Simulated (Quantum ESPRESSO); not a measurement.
# KZnF3 (Pm-3m): functionals and potentials for phonons, part 2 of 4

Wanted: the same phonon run on KZnF3 (Pm-3m) at several levels.

Quantum ESPRESSO 7.5; DFT LDA, scalar-relativistic, plane waves, PseudoDojo norm-conserving pseudopotentials.

So far. Step 2 (A probe with smearing): A gap of 3.7 eV opens on this mesh, so the crystal is taken as an insulator; the start stands at -5.1 GPa. Step 4 (Ground state): The cell stands at -0.008 GPa, close enough for phonons.

### Step 5. Zone-centre response

At q = 0 one unit cell holds all displacements; symmetry groups them into irreducible representations that are solved one by one. The response to a field gives ε∞ and the Born charges, which polar modes need.

ph.in

```
phonons
&inputph
   prefix = 'x'
   outdir = './tmp'
   fildyn = 'g.dyn'
   tr2_ph = 1.0d-18
   epsil = .true.
/
0.000000000000 0.000000000000 0.000000000000
```

Run with:

```sh
$ OMP_NUM_THREADS=1 mpirun -n 8 ph.x -nk 8 -in ph.in > ph.out
```

The program printed:

```text
[banners, grids, parts of the stress and lines that vanish by symmetry left out]
[banner, memory and clock lines left out]
Program PHONON v.7.5

     ./tmp/x.save/

     IMPORTANT: XC functional enforced from input :
     Exchange-correlation= PW
                           (   1   4   0   0   0   0   0)
     Any further DFT definition will be discarded
     Please, verify this is what you really want

     G-vector sticks info

     Reading collected, re-writing distributed wavefunctions in ./tmp/

     Number and degeneracy of irreps per q-point
       N         xq(1)         xq(2)         xq(3)   N irreps
       1   0.000000000   0.000000000   0.000000000       5
        3   3   3   3   3

     Calculation of q =    0.0000000   0.0000000   0.0000000

     phonons

     bravais-lattice index     =            1
     lattice parameter (alat)  =       7.5014  a.u.
     unit-cell volume          =     422.1046 (a.u.)^3
     number of atoms/cell      =            5
     number of atomic types    =            3
     kinetic-energy cut-off    =      84.0000  Ry
     charge density cut-off    =     336.0000  Ry
     convergence threshold     =      1.0E-18
     beta                      =       0.7000
     number of iterations used =            4
     Exchange-correlation= PW
                           (   1   4   0   0   0   0   0)

     celldm(1)=    7.50136  celldm(2)=    0.00000  celldm(3)=    0.00000
     celldm(4)=    0.00000  celldm(5)=    0.00000  celldm(6)=    0.00000

     crystal axes: (cart. coord. in units of alat)
               a(1) = (  1.0000  0.0000  0.0000 )
               a(2) = (  0.0000  1.0000  0.0000 )
               a(3) = (  0.0000  0.0000  1.0000 )

     reciprocal axes: (cart. coord. in units 2 pi/alat)
               b(1) = (  1.0000  0.0000  0.0000 )
               b(2) = (  0.0000  1.0000  0.0000 )
               b(3) = (  0.0000  0.0000  1.0000 )

     Atoms inside the unit cell:

     Cartesian axes

     site n.  atom      mass           positions (alat units)
        1  K      39.0983   tau(    1) = (    0.00000    0.00000    0.00000  )
        2  Zn     65.3800   tau(    2) = (    0.50000    0.50000    0.50000  )
        3  F      18.9984   tau(    3) = (    0.50000    0.50000    0.00000  )
        4  F      18.9984   tau(    4) = (    0.00000    0.50000    0.50000  )
        5  F      18.9984   tau(    5) = (    0.50000    0.00000    0.50000  )

     Computing dynamical matrix for
                    q = (   0.0000000   0.0000000   0.0000000 )

     49 Sym.Ops. (with q -> -q+G )

     G cutoff =  478.9163  (  43819 G-vectors)     FFT grid: ( 45, 45, 45)
     number of k points=    20
                       cart. coord. in units 2pi/alat
        k(    1) = (   0.0000000   0.0000000   0.0000000), wk =   0.0092593
        k(    2) = (   0.0000000   0.0000000   0.1666667), wk =   0.0555556
        k(    3) = (   0.0000000   0.0000000   0.3333333), wk =   0.0555556
        [... further k-points left out ...]

     PseudoPot. # 1 for K  read from file:
     ./pseudo/K.upf
     Pseudo is Norm-conserving + core correction, Zval =  9.0

     PseudoPot. # 2 for Zn read from file:
     ./pseudo/Zn.upf
     Pseudo is Norm-conserving + core correction, Zval = 20.0

     PseudoPot. # 3 for F  read from file:
     ./pseudo/F.upf
     Pseudo is Norm-conserving + core correction, Zval =  7.0

     Mode symmetry, O_h (m-3m)  point group:

     Electric field:
     Dielectric constant
     Born effective charges as d Force / d E

     Atomic displacements:
     There are    5 irreducible representations

     Representation     1      3 modes -  To be done

     Representation     2      3 modes -  To be done

     Representation     3      3 modes -  To be done

     Representation     4      3 modes -  To be done

     Representation     5      3 modes -  To be done

     Alpha used in Ewald sum =   2.8000

     Electric Fields Calculation

      iter #   1   av.it.:   8.5
      thresh= 1.000E-02 alpha_mix =  0.700 |ddv_scf|^2 =  1.714E-08

      [... iterations left out ...]
      iter #   8   av.it.:  17.1
      thresh= 3.050E-10 alpha_mix =  0.700 |ddv_scf|^2 =  5.383E-19

     End of electric fields calculation

          Dielectric constant in cartesian axis

          (       2.455476487       0.000000000       0.000000000 )
          (       0.000000000       2.455476487       0.000000000 )
          (       0.000000000       0.000000000       2.455476487 )

          Effective charges (d Force / dE) in cartesian axis without acoustic sum rule applied (asr)

           atom    1  K     Mean Z*:        1.20572
      Ex  (        1.20572        0.00000        0.00000 )
      Ey  (        0.00000        1.20572        0.00000 )
      Ez  (        0.00000        0.00000        1.20572 )
           atom    2  Zn    Mean Z*:        2.29661
      Ex  (        2.29661        0.00000        0.00000 )
      Ey  (        0.00000        2.29661        0.00000 )
      Ez  (        0.00000        0.00000        2.29661 )
           atom    3  F     Mean Z*:       -1.16709
      Ex  (       -0.90035        0.00000        0.00000 )
      Ey  (        0.00000       -0.90035        0.00000 )
      Ez  (        0.00000        0.00000       -1.70058 )
           atom    4  F     Mean Z*:       -1.16709
      Ex  (       -1.70058        0.00000        0.00000 )
      Ey  (        0.00000       -0.90035        0.00000 )
      Ez  (        0.00000        0.00000       -0.90035 )
           atom    5  F     Mean Z*:       -1.16709
      Ex  (       -0.90035        0.00000        0.00000 )
      Ey  (        0.00000       -1.70058        0.00000 )
      Ez  (        0.00000        0.00000       -0.90035 )

          Effective charges Sum: Mean:        0.00104
              0.00104        0.00000        0.00000
              0.00000        0.00104        0.00000
              0.00000        0.00000        0.00104

          Effective charges (d Force / dE) in cartesian axis with asr applied:
           atom    1  K     Mean Z*:        1.20551
      E*x (        1.20551        0.00000        0.00000 )
      E*y (        0.00000        1.20551        0.00000 )
      E*z (        0.00000        0.00000        1.20551 )
           atom    2  Zn    Mean Z*:        2.29640
      E*x (        2.29640        0.00000        0.00000 )
      E*y (        0.00000        2.29640        0.00000 )
      E*z (        0.00000        0.00000        2.29640 )
           atom    3  F     Mean Z*:       -1.16730
      E*x (       -0.90056        0.00000        0.00000 )
      E*y (        0.00000       -0.90056        0.00000 )
      E*z (        0.00000        0.00000       -1.70079 )
           atom    4  F     Mean Z*:       -1.16730
      E*x (       -1.70079        0.00000        0.00000 )
      E*y (        0.00000       -0.90056        0.00000 )
      E*z (        0.00000        0.00000       -0.90056 )
           atom    5  F     Mean Z*:       -1.16730
      E*x (       -0.90056        0.00000        0.00000 )
      E*y (        0.00000       -1.70079        0.00000 )
      E*z (        0.00000        0.00000       -0.90056 )

     Representation #   1 modes #   1   2   3

     Self-consistent Calculation

      iter #   1   av.it.:   9.1
      thresh= 1.000E-02 alpha_mix =  0.700 |ddv_scf|^2 =  4.972E-07

      [... iterations left out ...]
      iter #   9   av.it.:  17.5
      thresh= 1.338E-10 alpha_mix =  0.700 |ddv_scf|^2 =  6.005E-20

     End of self-consistent calculation

     Convergence has been achieved

     Representation #   2 modes #   4   5   6

     Self-consistent Calculation

      iter #   1   av.it.:  10.9
      thresh= 1.000E-02 alpha_mix =  0.700 |ddv_scf|^2 =  8.099E-06

      [... iterations left out ...]
      iter #   9   av.it.:  17.2
      thresh= 3.978E-10 alpha_mix =  0.700 |ddv_scf|^2 =  3.381E-19

     End of self-consistent calculation

     Convergence has been achieved

     Representation #   3 modes #   7   8   9

     Self-consistent Calculation

      iter #   1   av.it.:   7.4
      thresh= 1.000E-02 alpha_mix =  0.700 |ddv_scf|^2 =  5.747E-07

      [... iterations left out ...]
      iter #   8   av.it.:  17.4
      thresh= 4.883E-10 alpha_mix =  0.700 |ddv_scf|^2 =  4.419E-19

     End of self-consistent calculation

     Convergence has been achieved

     Representation #   4 modes #  10  11  12

     Self-consistent Calculation

      iter #   1   av.it.:   9.6
      thresh= 1.000E-02 alpha_mix =  0.700 |ddv_scf|^2 =  1.058E-06

      [... iterations left out ...]
      iter #   9   av.it.:  17.3
      thresh= 1.492E-10 alpha_mix =  0.700 |ddv_scf|^2 =  1.057E-19

     End of self-consistent calculation

     Convergence has been achieved

     Representation #   5 modes #  13  14  15

     Self-consistent Calculation

      iter #   1   av.it.:   8.8
      thresh= 1.000E-02 alpha_mix =  0.700 |ddv_scf|^2 =  3.510E-07

      [... iterations left out ...]
      iter #   7   av.it.:  17.8
      thresh= 1.777E-10 alpha_mix =  0.700 |ddv_scf|^2 =  3.321E-20

     End of self-consistent calculation

     Convergence has been achieved

     Number of q in the star =    1
     List of q in the star:
          1   0.000000000   0.000000000   0.000000000

          Dielectric constant in cartesian axis

          (       2.455476487       0.000000000       0.000000000 )
          (       0.000000000       2.455476487       0.000000000 )
          (       0.000000000       0.000000000       2.455476487 )

          Effective charges (d Force / dE) in cartesian axis without acoustic sum rule applied (asr)

           atom    1  K     Mean Z*:        1.20572
      Ex  (        1.20572        0.00000        0.00000 )
      Ey  (        0.00000        1.20572        0.00000 )
      Ez  (        0.00000        0.00000        1.20572 )
           atom    2  Zn    Mean Z*:        2.29661
      Ex  (        2.29661        0.00000        0.00000 )
      Ey  (        0.00000        2.29661        0.00000 )
      Ez  (        0.00000        0.00000        2.29661 )
           atom    3  F     Mean Z*:       -1.16709
      Ex  (       -0.90035        0.00000        0.00000 )
      Ey  (        0.00000       -0.90035        0.00000 )
      Ez  (        0.00000        0.00000       -1.70058 )
           atom    4  F     Mean Z*:       -1.16709
      Ex  (       -1.70058        0.00000        0.00000 )
      Ey  (        0.00000       -0.90035        0.00000 )
      Ez  (        0.00000        0.00000       -0.90035 )
           atom    5  F     Mean Z*:       -1.16709
      Ex  (       -0.90035        0.00000        0.00000 )
      Ey  (        0.00000       -1.70058        0.00000 )
      Ez  (        0.00000        0.00000       -0.90035 )

          Effective charges Sum: Mean:        0.00104
              0.00104        0.00000        0.00000
              0.00000        0.00104        0.00000
              0.00000        0.00000        0.00104

          Effective charges (d Force / dE) in cartesian axis with asr applied:
           atom    1  K     Mean Z*:        1.20551
      E*x (        1.20551        0.00000        0.00000 )
      E*y (        0.00000        1.20551        0.00000 )
      E*z (        0.00000        0.00000        1.20551 )
           atom    2  Zn    Mean Z*:        2.29640
      E*x (        2.29640        0.00000        0.00000 )
      E*y (        0.00000        2.29640        0.00000 )
      E*z (        0.00000        0.00000        2.29640 )
           atom    3  F     Mean Z*:       -1.16730
      E*x (       -0.90056        0.00000        0.00000 )
      E*y (        0.00000       -0.90056        0.00000 )
      E*z (        0.00000        0.00000       -1.70079 )
           atom    4  F     Mean Z*:       -1.16730
      E*x (       -1.70079        0.00000        0.00000 )
      E*y (        0.00000       -0.90056        0.00000 )
      E*z (        0.00000        0.00000       -0.90056 )
           atom    5  F     Mean Z*:       -1.16730
      E*x (       -0.90056        0.00000        0.00000 )
      E*y (        0.00000       -1.70079        0.00000 )
      E*z (        0.00000        0.00000       -0.90056 )

     Diagonalizing the dynamical matrix

     q = (    0.000000000   0.000000000   0.000000000 )

 **************************************************************************
     freq (    1) =       0.067928 [THz] =       2.265827 [cm-1]
     freq (    2) =       0.067928 [THz] =       2.265827 [cm-1]
     freq (    3) =       0.067928 [THz] =       2.265827 [cm-1]
     freq (    4) =       3.839055 [THz] =     128.057091 [cm-1]
     freq (    5) =       3.839055 [THz] =     128.057091 [cm-1]
     freq (    6) =       3.839055 [THz] =     128.057091 [cm-1]
     freq (    7) =       4.372368 [THz] =     145.846499 [cm-1]
     freq (    8) =       4.372368 [THz] =     145.846499 [cm-1]
     freq (    9) =       4.372368 [THz] =     145.846499 [cm-1]
     freq (   10) =       5.460944 [THz] =     182.157494 [cm-1]
     freq (   11) =       5.460944 [THz] =     182.157494 [cm-1]
     freq (   12) =       5.460944 [THz] =     182.157494 [cm-1]
     freq (   13) =      13.715119 [THz] =     457.487118 [cm-1]
     freq (   14) =      13.715119 [THz] =     457.487118 [cm-1]
     freq (   15) =      13.715119 [THz] =     457.487118 [cm-1]
 **************************************************************************

     Mode symmetry, O_h (m-3m)  point group:

     freq (   1-   3) =          2.3  [cm-1]   --> T_1u G_15  G_4- I
     freq (   4-   6) =        128.1  [cm-1]   --> T_1u G_15  G_4- I
     freq (   7-   9) =        145.8  [cm-1]   --> T_2u G_25  G_5-
     freq (  10-  12) =        182.2  [cm-1]   --> T_1u G_15  G_4- I
     freq (  13-  15) =        457.5  [cm-1]   --> T_1u G_15  G_4- I
```

Wall time 7.4 min (8 MPI ranks of Arm Neoverse V2, shared host); 59 min of CPU time.

This step gave:

- miss of the charge sum rule: 0.001050 e
- largest acoustic frequency at the zone centre before the sum rule: 2.27 cm⁻¹
- highest optical zone-centre mode (no LO-TO term): 457.5 cm⁻¹
- lowest optical zone-centre mode: 128.1 cm⁻¹
- mean high-frequency dielectric constant: 2.455
- largest Born charge in size (third of the trace): 2.297 e

Born charge (rows field, columns displacement), before the sum rule (e), principal values of the symmetric part by kind of site:

```
atom  atoms with these values    low  middle   high   mean
  K1                        1   1.21    1.21   1.21   1.21
 Zn2                        1   2.30    2.30   2.30   2.30
  F3                        3  -1.70   -0.90  -0.90  -1.17
```

In full for K1:

```
1.21 0.00 0.00
0.00 1.21 0.00
0.00 0.00 1.21
```

High-frequency dielectric tensor:

```
2.46 0.00 0.00
0.00 2.46 0.00
0.00 0.00 2.46
```

The acoustic modes at Γ come out as far as 2.3 cm⁻¹ from zero, where they should vanish, a small numerical error; the Born charges miss their sum rule by 0.0010 e, which is good.

### Step 6. Zone-centre analysis

A rigid shift of the crystal must cost nothing, but grids and finite bases break this; the acoustic sum rule is imposed before the matrix is diagonalised again. With Born charges the intensities follow, and the static dielectric tensor.

dynmat.in

```
&input
   fildyn = 'g.dyn'
   asr = 'simple'
   fileig = 'dynmat.eig'
   lperm = .true.
/
```

Run with:

```sh
$ dynmat.x -in dynmat.in > dynmat.out
```

The program printed:

```text
[banner, memory and clock lines left out]
Program DYNMAT v.7.5

     Reading Dynamical Matrix from file g.dyn
     ...Force constants read
     ...epsilon and Z* read
     A direction for q was not specified:TO-LO splitting will be absent

     Polarizability (A^3 units)
     multiply by 0.673329 for Clausius-Mossotti correction
         7.244674    0.000000    0.000000
         0.000000    7.244674    0.000000
         0.000000    0.000000    7.244674

     IR activities are in (D/A)^2/amu units

# mode   [cm-1]    [THz]      IR
    1     -0.00   -0.0000    0.0000
    2     -0.00   -0.0000    0.0000
    3      0.00    0.0000    0.0000
    4    128.07    3.8393    1.3812
    5    128.07    3.8393    1.3812
    6    128.07    3.8393    1.3812
    7    145.87    4.3731    0.0000
    8    145.87    4.3731    0.0000
    9    145.87    4.3731    0.0000
   10    182.15    5.4606    3.2800
   11    182.15    5.4606    3.2800
   12    182.15    5.4606    3.2800
   13    457.49   13.7152    3.5398
   14    457.49   13.7152    3.5398
   15    457.49   13.7152    3.5398

Electronic dielectric permittivity tensor (relative, adimensional)
         2.455476    0.000000    0.000000
         0.000000    2.455476    0.000000
         0.000000    0.000000    2.455476

 ... with zone-center polar mode contributions
         9.274647   -0.000000   -0.000000
        -0.000000    9.274647    0.000000
        -0.000000    0.000000    9.274647

[end of the log left out, with the tail of the file of modes that dynmat.x writes under the same name]
```

Elapsed: 0.47 s, on 1 thread.

This step gave:

- mean static dielectric constant: 9.275

Unit eigenvectors of the mass-weighted matrix after the sum rule; no LO-TO term. The modes at Γ (shares of kinetic energy by element, %):

| mode | frequency (cm⁻¹) | symmetry | K % | Zn % | F % |
| --- | --- | --- | --- | --- | --- |
| 1 | 0.0 | acoustic | 24 | 40 | 35 |
| 2 | 0.0 | acoustic | 24 | 40 | 35 |
| 3 | 0.0 | acoustic | 24 | 40 | 35 |
| 4 | 128.1 | T1u | 76 | 10 | 14 |
| 5 | 128.1 | T1u | 76 | 10 | 14 |
| 6 | 128.1 | T1u | 76 | 10 | 14 |
| 7 | 145.9 | T2u | 0 | 0 | 100 |
| 8 | 145.9 | T2u | 0 | 0 | 100 |
| 9 | 145.9 | T2u | 0 | 0 | 100 |
| 10 | 182.2 | T1u | 0 | 38 | 62 |
| 11 | 182.2 | T1u | 0 | 38 | 62 |
| 12 | 182.2 | T1u | 0 | 38 | 62 |
| 13 | 457.5 | T1u | 0 | 11 | 89 |
| 14 | 457.5 | T1u | 0 | 11 | 89 |
| 15 | 457.5 | T1u | 0 | 11 | 89 |

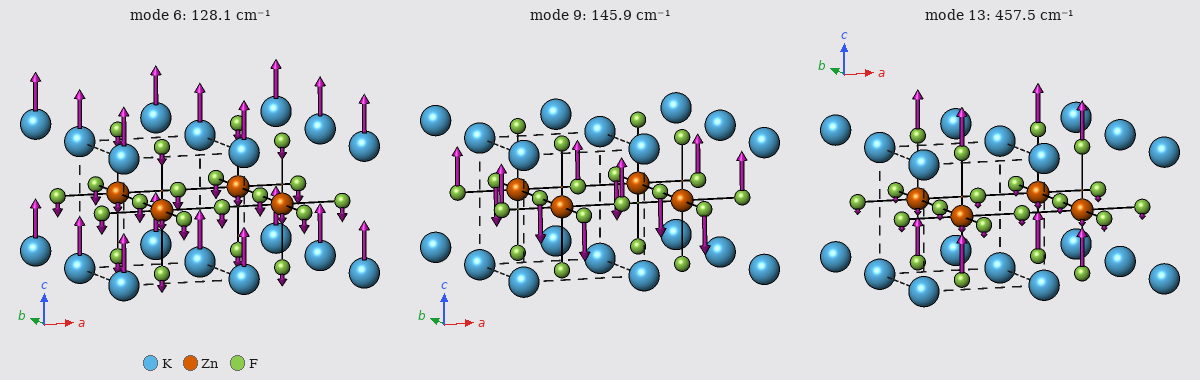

Displacement patterns of modes 6, 9 and 13 at Γ; arrows are exaggerated. 2×2×1 cells are drawn. Some periodic images of atoms are drawn too.

Degenerate modes summed, no LO-TO term. Lines of the infrared spectrum (strongest = 100):

```csv
position (cm⁻¹),lines merged,label,"IR intensity, relative"
128,3,T1u,39
146,3,T2u,0.0
182,3,T1u,93
457,3,T1u,100
```

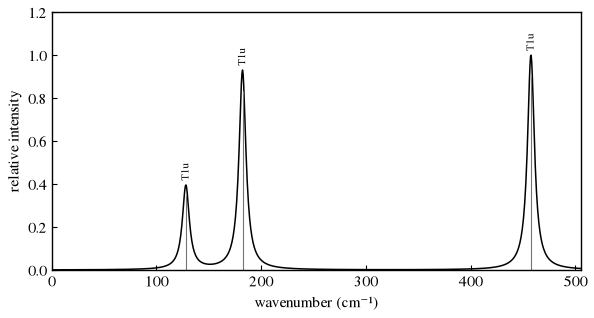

The infrared spectrum, broadened with Lorentzians of width 8 cm⁻¹; bars mark the lines.

Static dielectric tensor (ions relaxed, fixed cell):

```
9.27 0.00 0.00
0.00 9.27 0.00
0.00 0.00 9.27
```

The rule moves no optical mode by more than 0.1 cm⁻¹.

### Step 7. Modes along a direction of q (1 0 0)

A longitudinal polar mode sets up a macroscopic field that stiffens it; the term hangs on the direction from which q goes to zero.

dynmat.in

```
&input
   fildyn = 'g.dyn'
   asr = 'simple'
   fileig = 'dynmat.eig'
   q(1) = 1.0
   q(2) = 0.0
   q(3) = 0.0
/
```

Run with:

```sh
$ dynmat.x -in dynmat.in > dynmat.out
```

The program printed:

```text
[banner, memory and clock lines left out]
Program DYNMAT v.7.5

     Reading Dynamical Matrix from file g.dyn
     ...Force constants read
     ...epsilon and Z* read

     Polarizability (A^3 units)
     multiply by 0.673329 for Clausius-Mossotti correction
         7.244674    0.000000    0.000000
         0.000000    7.244674    0.000000
         0.000000    0.000000    7.244674

     IR activities are in (D/A)^2/amu units

# mode   [cm-1]    [THz]      IR
    1     -0.00   -0.0000    0.0000
    2      0.00    0.0000    0.0000
    3      0.00    0.0000    0.0000
    4    128.07    3.8393    1.3812
    5    128.07    3.8393    1.3812
    6    142.76    4.2799    0.0483
    7    145.87    4.3731    0.0000
    8    145.87    4.3731    0.0000
    9    145.87    4.3731    0.0000
   10    182.15    5.4606    3.2800
   11    182.15    5.4606    3.2800
   12    276.61    8.2924    2.2259
   13    457.49   13.7152    3.5398
   14    457.49   13.7152    3.5398
   15    525.23   15.7460    5.9268

[end of the log left out, with the tail of the file of modes that dynmat.x writes under the same name]
```

It took 0.47 s on 1 thread.

Read from the output:

```yaml
highest_mode_moved_by_the_lo_to_term: 525.2 cm⁻¹
```

Zone-centre frequencies as printed; negative means imaginary. Modes:

```csv
mode,frequency (cm⁻¹)
1,0
2,0
3,0
4,128.1
5,128.1
6,142.8
7,145.9
8,145.9
9,145.9
10,182.2
11,182.2
12,276.6
13,457.5
14,457.5
15,525.2
```

The field moves 3 modes; the highest of them now lies at 525 cm⁻¹, where the highest that moved away lay at 458.

[end of part 2 of 4]

[Host names and launcher messages were left out of these logs when they were recorded.]

[Logs are printed without paths, hosts, clocks, repeated set-up lines and the standing remarks that a program may print on its own settings, such as how far it seeks lower states.]

[Hosts, paths, dates, database ids (printed as entryN), source tags and the programs' standing remarks are cut or masked in the printed files.]
